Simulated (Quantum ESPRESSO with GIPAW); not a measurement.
# Polymorphs of SiO2 and their 29Si parameters

All values are calculated: GIPAW with PBEsol, plane-wave PAW files from pslibrary 1.0.0 recipes, without spin-orbit coupling (Quantum ESPRESSO with GIPAW, a patched development version). Shifts follow from reference lines fitted to measured solids with this functional and these files. 29Si: δ = (321.8 − σ) / 0.962, zero at TMS, fitted to 5 measured values, from Li2Si2O5, LiAlSi2O6 and SiO2, with a scatter of 0.81 ppm r.m.s., on σ without the shape term. Kinds of site that fitted badly were split off after the misses were seen, so the scatter is that of the points kept. Spans are on the shift scale, from tensors without the shape term.

Some cells are computed entries of the Materials Project and may be hypothetical forms.

4 structures of SiO2 from crystal databases, some of which may be hypothetical or stable only far from ambient conditions:

| form | space group | atoms in the primitive cell | its edges (Å) | geometry | Si sites |
| --- | --- | --- | --- | --- | --- |
| A | P4_32_12 | 36 | 7.45, 7.45, 8.58 | atoms relaxed | SiO4, Q4 (8 atoms); SiO4, Q4 (4 atoms) |
| B | I4_122 | 12 | 6.94, 6.94, 6.94 | atoms relaxed | SiO4, Q4 (4 atoms) |
| C | P6_522 | 18 | 7.30, 7.30, 7.01 | atoms relaxed | SiO4, Q4 (6 atoms) |
| D | P2_1 | 12 | 5.19, 8.46, 5.23 | atoms relaxed | SiO4, Q4 (2 atoms); SiO4, Q4 (2 atoms) |

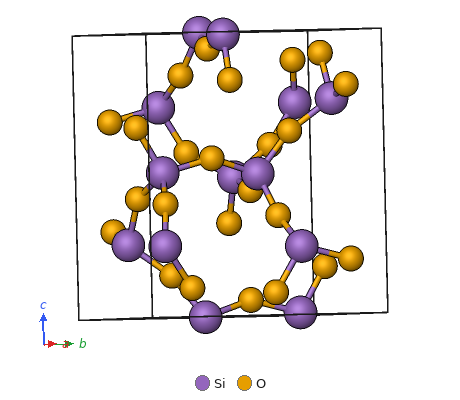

Form A (silicon purple, oxygen orange). Some periodic images of atoms are drawn too.

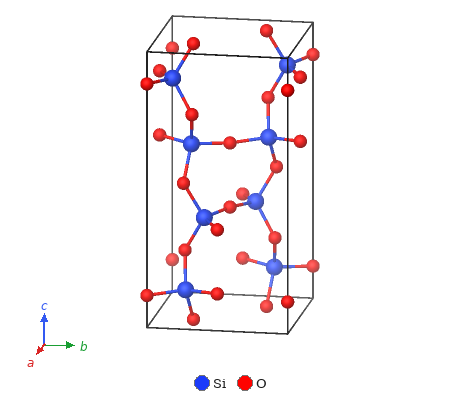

Form B (silicon blue, oxygen red). Bonds to atoms that aren't drawn are left out. Some periodic images of atoms are drawn too.

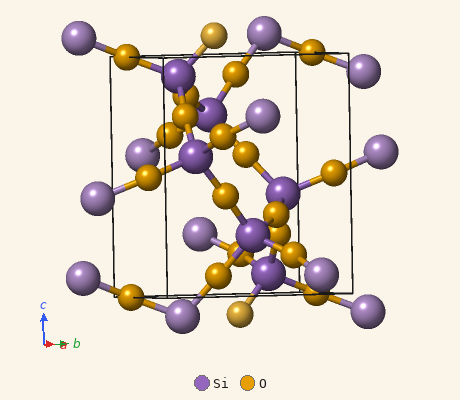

Form C (silicon purple, oxygen orange). Some periodic images of atoms are drawn too.

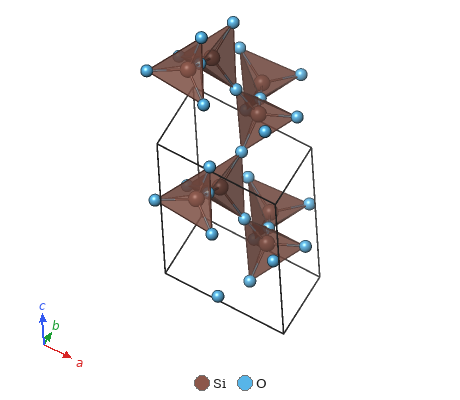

Form D (silicon brown, oxygen blue). Bonds to atoms that aren't drawn are left out. 1×1×2 cells are drawn. Some periodic images of atoms are drawn too.

One of them gives these 29Si lines:

| δ_iso (ppm) | relative area | span (ppm) |
| --- | --- | --- |
| -133.9 | 1 | 9.3 |

Simulated spectrum, 29Si MAS at 40 kHz, 14.1 T (119.4 MHz), lines broadened by 0.8 ppm; rigid lattice, with dipolar and J couplings left out: a single narrow line at -133.9 ppm.

Q: Which of the structures gives this set of lines?

Form C (P6_522). The calculated lines of all forms:

| form | δ_iso (ppm) | relative area | span (ppm) |
| --- | --- | --- | --- |
| A | -118.5 | 2 | 24.4 |
| A | -122.0 | 1 | 6.4 |
| B | -115.5 | 1 | 30.1 |
| C | -133.9 | 1 | 9.3 |
| D | -133.0 | 1 | 3.5 |
| D | -133.1 | 1 | 3.5 |

What tells it apart: from A, the number of sites (1 against 2); from B, the position, 18.4 ppm apart in the mean, several times the scatter of the reference line; from D, the span (9 against 3 ppm).

Wall times in the study that this comes from, which may hold more runs than are used here (PBEsol, SiO2, cutoff 55 Ry), on shared hosts:

| program | run | atoms | k-mesh | hardware | wall time |
| --- | --- | --- | --- | --- | --- |
| Quantum ESPRESSO's pw.x | SCF | 12 | 4×2×4 | 4 MPI ranks of Intel Xeon Platinum 8488C (Sapphire Rapids) | 88 s |
| Quantum ESPRESSO's gipaw.x | NMR shieldings | 12 | 4×2×4 | 4 MPI ranks of Intel Xeon Platinum 8488C (Sapphire Rapids) | 6.7 min |
| Quantum ESPRESSO's pw.x | SCF | 18 | 2×2×2 | 4 MPI ranks of Arm Neoverse V1 | 2 min |
| Quantum ESPRESSO's gipaw.x | NMR shieldings | 18 | 2×2×2 | 4 MPI ranks of Arm Neoverse V1 | 6.9 min |
| Quantum ESPRESSO's pw.x | SCF | 12 | 5×5×5 | 4 MPI ranks of Arm Neoverse V1 | 3.5 min |
| Quantum ESPRESSO's gipaw.x | NMR shieldings | 12 | 5×5×5 | 4 MPI ranks of Arm Neoverse V1 | 18 min |
| Quantum ESPRESSO's pw.x | SCF | 36 | 2×2×2 | 4 MPI ranks of Arm Neoverse V2 | 5 min |
| Quantum ESPRESSO's gipaw.x | NMR shieldings | 36 | 2×2×2 | 4 MPI ranks of Arm Neoverse V2 | 11 min |

Each time is that of one step. Some steps read the files of earlier runs, which need not all be listed here.

[Hosts, paths, dates, database ids (printed as entryN), source tags and the programs' standing remarks are cut or masked in the printed files.]

[This study's Quantum ESPRESSO runs used a patched development version (8.0dev).]
